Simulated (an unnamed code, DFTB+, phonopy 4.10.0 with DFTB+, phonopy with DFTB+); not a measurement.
# BeS (F-43m): cheap methods against DFT phonons, part 3 of 3

Aim: how near do cheap force models come to DFT for the phonons of BeS (F-43m)?

unnamed code; DFT LDA, scalar-relativistic, plane waves, PAW (first level; the others are named where they enter).

So far, highest frequency (cm⁻¹): step 5 (linear response in the unnamed code, LDA) 676; step 7 (from forces to phonons, DFTB+ GFN1-xTB) 792.

The database entry behind the starting cell differs from later determinations by our own check (0.1 to 0.3 % short, probably kX units), so it need not match the best structure at ambient conditions.

## Step 10: Displaced cells, DFTB+ GFN1-xTB (own cell)

Level of this step: GFN1-xTB tight binding, periodic (DFTB+).

forces.py

```python
import os
import numpy as np
from ase.io import read, write
from ase.units import Rydberg
from ase.calculators.dftb import Dftb
from glob import glob

def calculator(label):
    return Dftb(label=label, directory=label, kpts={'size': (3, 3, 3), 'gamma': True}, Hamiltonian_='xTB', Hamiltonian_Method='GFN1-xTB', Hamiltonian_SCCTolerance=1e-8, Hamiltonian_MaxSCCIterations=200, Hamiltonian_Filling='Fermi { Temperature [K] = 300 }', Hamiltonian_Mixer='Broyden { MixingParameter = 0.1 }')

forces = []
for name in sorted(glob('POSCAR-*')):
    atoms = read(name, format='vasp')
    atoms.calc = calculator(name.replace('POSCAR', 'disp'))
    forces.append(atoms.get_forces())
    print(name, 'energy', round(atoms.get_potential_energy(), 6), 'eV  largest force', round(float(abs(forces[-1]).max()), 5), 'eV/A', flush=True)
np.save('forces.npy', np.array(forces))
```

POSCAR

```
Be S 
 1.0000000000000000
    -2.4061197999999995    0.0000000000000000    2.4061197999999995
     0.0000000000000000    2.4061197999999995    2.4061197999999999
    -2.4061197999999995    2.4061197999999995    0.0000000000000000
 Be  S  
   1   1
Direct
 -0.0000000000000000  0.0000000000000000  0.0000000000000000
  0.2500000000000000  0.2500000000000001  0.2500000000000000
```

displace.py

```python
import phonopy
from phonopy.interface.calculator import read_crystal_structure, write_supercells_with_displacements
cell, info = read_crystal_structure('POSCAR', interface_mode='vasp')
ph = phonopy.Phonopy(cell, supercell_matrix=[3, 3, 3], primitive_matrix='P')
ph.generate_displacements(distance=0.01)
write_supercells_with_displacements('vasp', ph.supercell, ph.supercells_with_displacements)
ph.save('phonopy_disp.yaml')
print(len(ph.supercells_with_displacements), 'displaced supercells of', len(ph.supercell), 'atoms')
```

Run with:

```
> python displace.py
> OMP_NUM_THREADS=2 python forces.py
```

Output:

```text
POSCAR-001 energy -3395.284254 eV  largest force 0.11139 eV/A
POSCAR-002 energy -3395.284226 eV  largest force 0.11537 eV/A
```

The largest force component is 0.12 eV/Å.

## Step 11: Force constants by phonopy, DFTB+ GFN1-xTB (own cell)

phonons.py

```python
import numpy as np
import phonopy

ph = phonopy.load('phonopy_disp.yaml', produce_fc=False, is_nac=False)
f = np.load('forces.npy')
ph.forces = f - f.mean(axis=1, keepdims=True)
ph.produce_force_constants()
ph.symmetrize_force_constants()
ph.run_mesh([3, 3, 3], is_gamma_center=True)
m = ph.get_mesh_dict()
for q, w, x in zip(m['qpoints'], m['weights'], m['frequencies']):
    print('q', np.round(q, 4), 'weight', w, 'THz', np.round(x, 3))
ph.run_mesh([15, 15, 15], is_gamma_center=True)
ph.run_thermal_properties(temperatures=[100, 300], cutoff_frequency=0.05)
for t, F, S, C in zip(*ph.thermal_properties.thermal_properties):
    print(f'T {t:.0f} K  F {F:.3f} kJ/mol  S {S:.3f} J/K/mol  Cv {C:.3f} J/K/mol')
```

Run with:

```
> python phonons.py
```

Output:

```text
<dir> DeprecationWarning: get_mesh_dict() is deprecated. Use the mesh property to access the Mesh result object; its qpoints, weights, frequencies, eigenvectors, and group_velocities attributes replace the dict keys.
  m = ph.get_mesh_dict()
q [0. 0. 0.] weight 1 THz [-0.     0.     0.    20.123 20.123 20.123]
q [0.3333 0.     0.    ] weight 8 THz [ 6.977  6.977 11.711 21.671 21.671 22.872]
q [0.3333 0.3333 0.    ] weight 6 THz [ 8.124  8.124 11.679 19.824 19.824 22.898]
q [-0.3333  0.3333  0.    ] weight 12 THz [ 8.835 11.382 11.629 20.329 21.56  21.912]
T 100 K  F 18.407 kJ/mol  S 2.132 J/K/mol  Cv 6.354 J/K/mol
T 300 K  F 16.165 kJ/mol  S 21.371 J/K/mol  Cv 30.789 J/K/mol
```

Numbers from this step:

* mean frequency: 514.3 cm⁻¹
* Debye temperature (second moment): 1029 K
* logarithmic mean frequency: 467.5 cm⁻¹
* highest optical zone-centre mode (no LO-TO term): 671.2 cm⁻¹
* lowest optical zone-centre mode: 671.2 cm⁻¹
* lowest mode on the q mesh (acoustic ones at the zone centre apart): 232.7 cm⁻¹
* zero-point energy per atom: 95.63 meV
* heat capacity at 300 K: 15.40 J/(mol atoms K)
* vibrational entropy at 300 K: 10.70 J/(mol atoms K)

No LO-TO term; unit eigenvectors of the mass-weighted matrix. The modes at Γ (shares of kinetic energy by element, %):

| mode | frequency (cm⁻¹) | symmetry | Be % | S % |
| --- | --- | --- | --- | --- |
| 1 | 0.0 | T2 | 22 | 78 |
| 2 | 0.0 | T2 | 22 | 78 |
| 3 | 0.0 | T2 | 22 | 78 |
| 4 | 671.2 | T2 | 78 | 22 |
| 5 | 671.2 | T2 | 78 | 22 |
| 6 | 671.2 | T2 | 78 | 22 |

Frequencies (cm⁻¹) at each irreducible wavevector; negative means imaginary. Frequencies by wavevector:

| q (fractions) | star | mode 1 | mode 2 | mode 3 | mode 4 | mode 5 | mode 6 |
| --- | --- | --- | --- | --- | --- | --- | --- |
| 0 0 0 | 1 | 0 | 0 | 0 | 671.2 | 671.2 | 671.2 |
| 0.3333 0 0 | 8 | 232.7 | 232.7 | 390.6 | 722.9 | 722.9 | 762.9 |
| 0.3333 0.3333 0 | 6 | 271 | 271 | 389.6 | 661.3 | 661.3 | 763.8 |
| -0.3333 0.3333 0 | 12 | 294.7 | 379.7 | 387.9 | 678.1 | 719.2 | 730.9 |

Phonopy, no LO-TO term. Phonon branches along the path, in cm⁻¹:

| point | branch 1 | branch 2 | branch 3 | branch 4 | branch 5 | branch 6 |
| --- | --- | --- | --- | --- | --- | --- |
| Γ | 0 | 0 | 0 | 671 | 671 | 671 |
| X | 295 | 295 | 422 | 659 | 659 | 713 |
| U | 298 | 368 | 399 | 685 | 699 | 706 |
| jump to K | 298 | 368 | 399 | 685 | 699 | 706 |
| Γ | 0 | 0 | 0 | 671 | 671 | 671 |
| L | 256 | 256 | 433 | 741 | 741 | 795 |
| W | 336 | 370 | 384 | 662 | 690 | 728 |
| X | 295 | 295 | 422 | 659 | 659 | 713 |

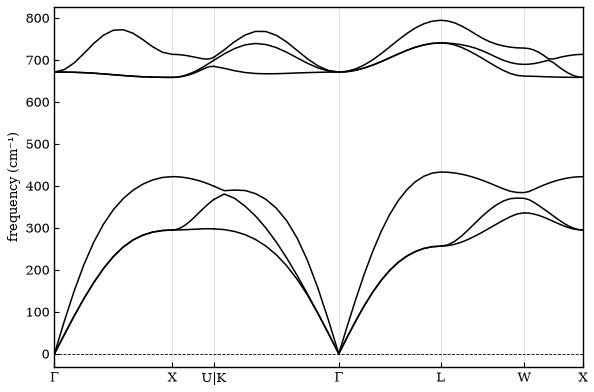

Phonon branches along the path.

The phonon density of states has structure finer than the step of the table below, so its rows give means over 50 cm⁻¹, whole bins alone (the curve runs from -10 to 828 cm⁻¹). Peaks (cm⁻¹: height): Be 669.7: 0.0304, 727.7: 0.0281, 764.5: 0.0191; S 295.6: 0.0205, 401.0: 0.0221, 669.7: 0.00391.

Phonopy on the run's constants, 21x21x21 mesh, Gaussian sigma 6.0 cm-1. Table of phonon density of states by wavenumber; means over each step; values in 1/cm⁻¹/cell:

| wavenumber (cm⁻¹) | Be | S |
| --- | --- | --- |
| 50 | 2.2e-5 | 8.2e-5 |
| 100 | 1.0e-4 | 4.1e-4 |
| 150 | 2.3e-4 | 0.00101 |
| 200 | 5.2e-4 | 0.00276 |
| 250 | 0.00132 | 0.00946 |
| 300 | 0.00179 | 0.0164 |
| 350 | 6.3e-4 | 0.00966 |
| 400 | 3.1e-4 | 0.0145 |
| 450 | 3.7e-6 | 7.9e-4 |
| 500 | 0 | 0 |
| 550 | 0 | 0 |
| 600 | 0 | 0 |
| 650 | 0.00935 | 0.00118 |
| 700 | 0.0245 | 0.00252 |
| 750 | 0.0192 | 0.00119 |
| 800 | 0.00199 | 4.6e-5 |

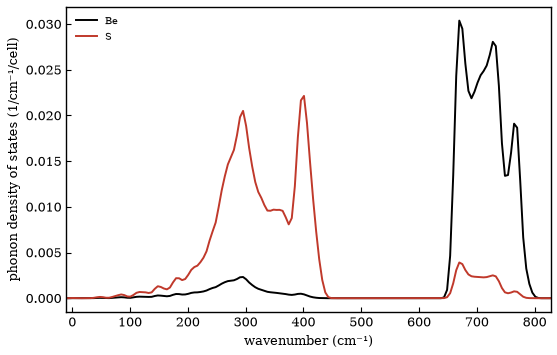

Phonon density of states against wavenumber.

Harmonic thermodynamic functions per atom, summed over the density of states scaled to three modes an atom; melting is ignored. Thermodynamic functions:

| T (K) | F_vib (meV/atom) | S (J/mol-atom/K) | C_V (J/mol-atom/K) |
| --- | --- | --- | --- |
| 0 | 95.63 | 0 | 0 |
| 50 | 95.62 | 0.092 | 0.354 |
| 100 | 95.38 | 1.074 | 3.182 |
| 200 | 92.13 | 5.499 | 10.22 |
| 300 | 83.74 | 10.7 | 15.4 |
| 400 | 70.07 | 15.6 | 18.58 |
| 500 | 51.58 | 19.97 | 20.5 |
| 600 | 28.85 | 23.82 | 21.7 |
| 700 | 2.36 | 27.23 | 22.48 |
| 800 | -27.47 | 30.27 | 23.02 |
| 900 | -60.28 | 33 | 23.4 |
| 1000 | -95.79 | 35.48 | 23.68 |

The highest mode goes from 676 cm⁻¹ in the first level to 795 cm⁻¹, in a cell 1.0 % larger.

## Step 12: The two compared: unnamed-code LDA and DFTB+ GFN1-xTB (own cell)

Modes are paired by rank here, not by symmetry.

Numbers from this step:

```
root-mean-square difference : 100.2 cm⁻¹
largest difference          : 160.3 cm⁻¹
```

The 12 of 21 modes that differ most. Frequencies side by side:

| q (reciprocal lattice) | mode | unnamed-code LDA (cm⁻¹) | DFTB+ GFN1-xTB (own cell) (cm⁻¹) |
| --- | --- | --- | --- |
| 0 0 0.3333 | 1 | 146.4 | 232.7 |
| 0 0 0.3333 | 2 | 146.4 | 232.7 |
| 0 0 0.3333 | 4 | 577 | 722.9 |
| 0 0 0.3333 | 5 | 577 | 722.9 |
| 0 0 0.3333 | 6 | 645.6 | 762.9 |
| 0 0.3333 0.3333 | 4 | 550.2 | 661.3 |
| 0 0.3333 0.3333 | 5 | 550.2 | 661.3 |
| 0 0.3333 0.3333 | 6 | 675.6 | 763.8 |
| 0 0.3333 -0.3333 | 1 | 210.8 | 294.7 |
| 0 0.3333 -0.3333 | 4 | 553 | 678.1 |
| 0 0.3333 -0.3333 | 5 | 558.9 | 719.2 |
| 0 0.3333 -0.3333 | 6 | 611.9 | 730.9 |

Differences on the mesh leave out the acoustic modes at Γ and count each listed wavevector once.

The largest difference on the solved modes is 160.3 cm⁻¹, 24 % of the first level's highest frequency, between 559 and 719 cm⁻¹ as paired by rank.

## Step 13: Displaced cells, DFTB+ GFN2-xTB

Extended tight binding keeps a minimal basis and fitted matrix elements, to save cost against DFT; its parameters were fitted to molecules.

This step: GFN2-xTB tight binding, periodic (DFTB+ 25.1).

forces.py, as its differences from that of step 10:

```diff
@@ -8,3 +8,3 @@
 def calculator(label):
-    return Dftb(label=label, directory=label, kpts={'size': (3, 3, 3), 'gamma': True}, Hamiltonian_='xTB', Hamiltonian_Method='GFN1-xTB', Hamiltonian_SCCTolerance=1e-8, Hamiltonian_MaxSCCIterations=200, Hamiltonian_Filling='Fermi { Temperature [K] = 300 }', Hamiltonian_Mixer='Broyden { MixingParameter = 0.1 }')
+    return Dftb(label=label, directory=label, kpts={'size': (3, 3, 3), 'gamma': True}, Hamiltonian_='xTB', Hamiltonian_Method='GFN2-xTB', Hamiltonian_SCCTolerance=1e-8, Hamiltonian_MaxSCCIterations=200, Hamiltonian_Filling='Fermi { Temperature [K] = 300 }', Hamiltonian_Mixer='Broyden { MixingParameter = 0.1 }')
```

POSCAR

```
Be S 
 1.0000000000000000
    -2.3982014681999999    0.0000000000000000    2.3982014681999999
     0.0000000000000000    2.3982014681999999    2.3982014681999999
    -2.3982014681999999    2.3982014681999999    0.0000000000000000
 Be  S  
   1   1
Direct
 -0.0000000000000000  0.0000000000000000 -0.0000000000000000
  0.2500000000000000  0.2500000000000000  0.2500000000000000
```

displace.py is that of step 10.

Run with:

```
> python displace.py
> OMP_NUM_THREADS=2 python forces.py
```

Output:

```text
POSCAR-001 energy -2989.642308 eV  largest force 0.09733 eV/A
POSCAR-002 energy -2989.642122 eV  largest force 0.12448 eV/A
```

The largest force components lie between 0.097 and 0.12 eV/Å.

## Step 14: From forces to phonons, DFTB+ GFN2-xTB

phonons.py is that of step 11.

Run with:

```
> python phonons.py
```

Output:

```text
<dir> DeprecationWarning: get_mesh_dict() is deprecated. Use the mesh property to access the Mesh result object; its qpoints, weights, frequencies, eigenvectors, and group_velocities attributes replace the dict keys.
  m = ph.get_mesh_dict()
q [0. 0. 0.] weight 1 THz [ 0.     0.     0.    19.433 19.433 19.433]
q [0.3333 0.     0.    ] weight 8 THz [ 7.871  7.871 12.781 20.036 20.036 21.414]
q [0.3333 0.3333 0.    ] weight 6 THz [ 8.597  8.597 12.902 18.398 18.398 21.356]
q [-0.3333  0.3333  0.    ] weight 12 THz [ 9.888 11.772 12.67  18.986 19.699 20.268]
T 100 K  F 18.027 kJ/mol  S 1.518 J/K/mol  Cv 5.104 J/K/mol
T 300 K  F 16.013 kJ/mol  S 20.205 J/K/mol  Cv 31.334 J/K/mol
```

Numbers from this step:

| Item | Value |
| --- | --- |
| mean frequency | 503.2 cm⁻¹ |
| Debye temperature (second moment) | 984 K |
| logarithmic mean frequency | 472.3 cm⁻¹ |
| highest optical zone-centre mode (no LO-TO term) | 648.2 cm⁻¹ |
| lowest optical zone-centre mode | 648.2 cm⁻¹ |
| lowest mode on the q mesh (acoustic ones at the zone centre apart) | 262.6 cm⁻¹ |
| zero-point energy per atom | 93.59 meV |
| heat capacity at 300 K | 15.67 J/(mol atoms K) |
| vibrational entropy at 300 K | 10.11 J/(mol atoms K) |

No LO-TO term; unit eigenvectors of the mass-weighted matrix. Modes at Γ, with each element's share of the kinetic energy:

| mode | frequency (cm⁻¹) | symmetry | Be % | S % |
| --- | --- | --- | --- | --- |
| 1 | 0.0 | T2 | 22 | 78 |
| 2 | 0.0 | T2 | 22 | 78 |
| 3 | 0.0 | T2 | 22 | 78 |
| 4 | 648.2 | T2 | 78 | 22 |
| 5 | 648.2 | T2 | 78 | 22 |
| 6 | 648.2 | T2 | 78 | 22 |

Frequencies (cm⁻¹) at each irreducible wavevector; negative means imaginary. Frequencies by wavevector:

| q (fractions) | star | mode 1 | mode 2 | mode 3 | mode 4 | mode 5 | mode 6 |
| --- | --- | --- | --- | --- | --- | --- | --- |
| 0 0 0 | 1 | 0 | 0 | 0 | 648.2 | 648.2 | 648.2 |
| 0.3333 0 0 | 8 | 262.6 | 262.6 | 426.3 | 668.3 | 668.3 | 714.3 |
| 0.3333 0.3333 0 | 6 | 286.8 | 286.8 | 430.4 | 613.7 | 613.7 | 712.4 |
| -0.3333 0.3333 0 | 12 | 329.8 | 392.7 | 422.6 | 633.3 | 657.1 | 676.1 |

The top of the spectrum, reached at another wavevector, goes from 676 cm⁻¹ in the first level to 750 cm⁻¹ in the same cell, which was relaxed with LDA and not with GFN2-xTB.

## Step 15: Side by side: unnamed-code LDA and DFTB+ GFN2-xTB

Modes are paired by rank here, not by symmetry.

Numbers from this step:

| Quantity | Value |
| --- | --- |
| root-mean-square difference | 85.25 cm⁻¹ |
| largest difference | 119.0 cm⁻¹ |

The 12 of 21 modes that differ most. Frequencies side by side:

| q (reciprocal lattice) | mode | unnamed-code LDA (cm⁻¹) | DFTB+ GFN2-xTB (cm⁻¹) |
| --- | --- | --- | --- |
| 0 0 0.3333 | 1 | 146.4 | 262.6 |
| 0 0 0.3333 | 2 | 146.4 | 262.6 |
| 0 0 0.3333 | 3 | 319.9 | 426.3 |
| 0 0 0.3333 | 4 | 577 | 668.3 |
| 0 0 0.3333 | 5 | 577 | 668.3 |
| 0 0.3333 0.3333 | 1 | 205.5 | 286.8 |
| 0 0.3333 0.3333 | 2 | 205.5 | 286.8 |
| 0 0.3333 0.3333 | 3 | 324.2 | 430.4 |
| 0 0.3333 -0.3333 | 1 | 210.8 | 329.8 |
| 0 0.3333 -0.3333 | 2 | 302.2 | 392.7 |
| 0 0.3333 -0.3333 | 3 | 337.4 | 422.6 |
| 0 0.3333 -0.3333 | 5 | 558.9 | 657.1 |

Differences on the mesh leave out the acoustic modes at Γ and count each listed wavevector once.

The largest difference on the solved modes is 119.0 cm⁻¹, 18 % of the first level's highest frequency, between 211 and 330 cm⁻¹ as paired by rank.

## Step 16: Forces on displaced supercells, DFTB+ IPEA1-xTB

Extended tight binding keeps a minimal basis and fitted matrix elements, to save cost against DFT; its parameters were fitted to molecules.

This step: IPEA1-xTB tight binding, periodic (DFTB+ 25.1).

forces.py, as its differences from that of step 13:

```diff
@@ -8,3 +8,3 @@
 def calculator(label):
-    return Dftb(label=label, directory=label, kpts={'size': (3, 3, 3), 'gamma': True}, Hamiltonian_='xTB', Hamiltonian_Method='GFN2-xTB', Hamiltonian_SCCTolerance=1e-8, Hamiltonian_MaxSCCIterations=200, Hamiltonian_Filling='Fermi { Temperature [K] = 300 }', Hamiltonian_Mixer='Broyden { MixingParameter = 0.1 }')
+    return Dftb(label=label, directory=label, kpts={'size': (3, 3, 3), 'gamma': True}, Hamiltonian_='xTB', Hamiltonian_Method='IPEA1-xTB', Hamiltonian_SCCTolerance=1e-8, Hamiltonian_MaxSCCIterations=200, Hamiltonian_Filling='Fermi { Temperature [K] = 300 }', Hamiltonian_Mixer='Broyden { MixingParameter = 0.1 }')
```

POSCAR is that of step 13.

displace.py is that of step 13.

Run with:

```
> python displace.py
> OMP_NUM_THREADS=2 python forces.py
```

Output:

```text
POSCAR-001 energy -3460.904139 eV  largest force 0.15163 eV/A
POSCAR-002 energy -3460.904066 eV  largest force 0.162 eV/A
```

The largest force components lie between 0.15 and 0.16 eV/Å.

## Step 17: From forces to phonons, DFTB+ IPEA1-xTB

phonons.py is that of step 14.

Run with:

```
> python phonons.py
```

Output:

```text
<dir> DeprecationWarning: get_mesh_dict() is deprecated. Use the mesh property to access the Mesh result object; its qpoints, weights, frequencies, eigenvectors, and group_velocities attributes replace the dict keys.
  m = ph.get_mesh_dict()
q [0. 0. 0.] weight 1 THz [-0.     0.     0.    25.394 25.394 25.394]
q [0.3333 0.     0.    ] weight 8 THz [ 8.357  8.357 13.721 25.465 26.024 26.024]
q [0.3333 0.3333 0.    ] weight 6 THz [ 9.305  9.305 13.777 24.065 24.065 25.578]
q [-0.3333  0.3333  0.    ] weight 12 THz [10.509 12.995 13.502 23.875 24.983 25.404]
T 100 K  F 21.620 kJ/mol  S 1.189 J/K/mol  Cv 4.121 J/K/mol
T 300 K  F 19.985 kJ/mol  S 16.591 J/K/mol  Cv 26.766 J/K/mol
```

Numbers from this step:

```yaml
mean_frequency: 603.1 cm⁻¹
debye_temperature_second_moment: 1205 K
logarithmic_mean_frequency: 550.1 cm⁻¹
highest_optical_zone_centre_mode_no_lo_to_term: 847.1 cm⁻¹
lowest_optical_zone_centre_mode: 847.1 cm⁻¹
lowest_mode_on_the_q_mesh_acoustic_ones_at_the_zone_centre_apart: 278.8 cm⁻¹
zero_point_energy_per_atom: 112.2 meV
heat_capacity_at_300_k: 13.39 J/(mol atoms K)
vibrational_entropy_at_300_k: 8.308 J/(mol atoms K)
```

No LO-TO term; unit eigenvectors of the mass-weighted matrix. Modes at Γ, with each element's share of the kinetic energy:

| mode | frequency (cm⁻¹) | symmetry | Be % | S % |
| --- | --- | --- | --- | --- |
| 1 | 0.0 | T2 | 22 | 78 |
| 2 | 0.0 | T2 | 22 | 78 |
| 3 | 0.0 | T2 | 22 | 78 |
| 4 | 847.1 | T2 | 78 | 22 |
| 5 | 847.1 | T2 | 78 | 22 |
| 6 | 847.1 | T2 | 78 | 22 |

Frequencies (cm⁻¹) at each irreducible wavevector; negative means imaginary. Frequencies by wavevector:

| q (fractions) | star | mode 1 | mode 2 | mode 3 | mode 4 | mode 5 | mode 6 |
| --- | --- | --- | --- | --- | --- | --- | --- |
| 0 0 0 | 1 | 0 | 0 | 0 | 847.1 | 847.1 | 847.1 |
| 0.3333 0 0 | 8 | 278.8 | 278.8 | 457.7 | 849.4 | 868.1 | 868.1 |
| 0.3333 0.3333 0 | 6 | 310.4 | 310.4 | 459.6 | 802.7 | 802.7 | 853.2 |
| -0.3333 0.3333 0 | 12 | 350.5 | 433.5 | 450.4 | 796.4 | 833.4 | 847.4 |

The top of the spectrum, reached at another wavevector, goes from 676 cm⁻¹ in the first level to 883 cm⁻¹ in the same cell, which was relaxed with LDA and not with IPEA1-xTB.

## Step 18: Side by side: unnamed-code LDA and DFTB+ IPEA1-xTB

Modes are paired by rank here, not by symmetry.

Numbers from this step:

```yaml
root_mean_square_difference: 206.5 cm⁻¹
largest_difference: 291.0 cm⁻¹
```

The 12 of 21 modes that differ most. Frequencies side by side:

| q (reciprocal lattice) | mode | unnamed-code LDA (cm⁻¹) | DFTB+ IPEA1-xTB (cm⁻¹) |
| --- | --- | --- | --- |
| 0 0 0 | 4 | 592.9 | 847.1 |
| 0 0 0 | 5 | 592.9 | 847.1 |
| 0 0 0 | 6 | 592.9 | 847.1 |
| 0 0 0.3333 | 4 | 577 | 849.4 |
| 0 0 0.3333 | 5 | 577 | 868.1 |
| 0 0 0.3333 | 6 | 645.6 | 868.1 |
| 0 0.3333 0.3333 | 4 | 550.2 | 802.7 |
| 0 0.3333 0.3333 | 5 | 550.2 | 802.7 |
| 0 0.3333 0.3333 | 6 | 675.6 | 853.2 |
| 0 0.3333 -0.3333 | 4 | 553 | 796.4 |
| 0 0.3333 -0.3333 | 5 | 558.9 | 833.4 |
| 0 0.3333 -0.3333 | 6 | 611.9 | 847.4 |

Differences on the mesh leave out the acoustic modes at Γ and count each listed wavevector once.

The largest difference on the solved modes is 291.0 cm⁻¹, 43 % of the first level's highest frequency, between 577 and 868 cm⁻¹ as paired by rank.

## Step 19: The ladder

Results are set side by side.

The reference's highest value is that of its solved modes. Ladder, by row:

| level | volume (Å³/atom) | highest (cm⁻¹) | mean of the real modes (cm⁻¹) | deepest imaginary point, path included (cm⁻¹; 0: none) | zero-point energy (eV/cell) | CPU time (s) |
| --- | --- | --- | --- | --- | --- | --- |
| unnamed-code LDA | 13.79 | 675.6 | 416 | 0 | 0.1547 | 23.1 |
| DFTB+ GFN1-xTB | 13.79 | 791.6 | 520.4 | 0 | 0.1936 | – |
| DFTB+ GFN1-xTB (own cell) | 13.93 | 794.6 | 514.3 | 0 | 0.1913 | – |
| DFTB+ GFN2-xTB | 13.79 | 750.4 | 503.2 | 0 | 0.1872 | – |
| DFTB+ IPEA1-xTB | 13.79 | 883 | 603.1 | 0 | 0.2243 | – |

The highest mode spans 675.6 to 883.0 cm⁻¹ over the rows.

## Step 20: Outcome

* space group after relaxation: F-43m
* volume per atom: 13.8 Å³
* gap on the k-mesh: 2.82 eV
* highest optical zone-centre mode (no LO-TO term) (first level): 592.9 cm⁻¹
* lowest mode on the q mesh (acoustic ones at the zone centre apart) (first level): 146.4 cm⁻¹
* zero-point energy per atom (first level): 77.4 meV
* heat capacity at 300 K (first level): 17.7 J/(mol atoms K)
* highest frequency, unnamed-code LDA: 675.6 cm⁻¹
* highest frequency, DFTB+ GFN1-xTB: 791.6 cm⁻¹
* highest frequency, DFTB+ GFN1-xTB (own cell): 794.6 cm⁻¹
* highest frequency, DFTB+ GFN2-xTB: 750.4 cm⁻¹
* highest frequency, DFTB+ IPEA1-xTB: 883 cm⁻¹

In the first level's cell, DFTB+ GFN2-xTB misses unnamed-code LDA by 13 %, and DFTB+ IPEA1-xTB, the farthest, misses it by 31 % of its highest frequency (root mean square). Each in its own relaxed cell, DFTB+ GFN1-xTB misses unnamed-code LDA by 15 % of its highest frequency (root mean square). With unnamed-code LDA, BeS is stable on the wavevectors solved, and its spectrum reaches 676 cm⁻¹. Where modes are paired by rank, a crossing of modes can hide larger changes than these shares show. No LO-TO term was added to the displaced-cell results, so polar modes near Γ lack their splitting. Fitted and semiempirical models are trusted only near the systems that they were fitted to. These are harmonic frequencies at zero temperature: anharmonic shifts and linewidths and thermal expansion are left out.

[Host names and launcher messages were left out of these logs when they were recorded.]

[Logs are printed without paths, hosts, clocks, repeated set-up lines and the standing remarks that a program may print on its own settings, such as how far it seeks lower states.]

[Hosts, paths, dates, database ids (printed as entryN), source tags and the programs' standing remarks are cut or masked in the printed files.]
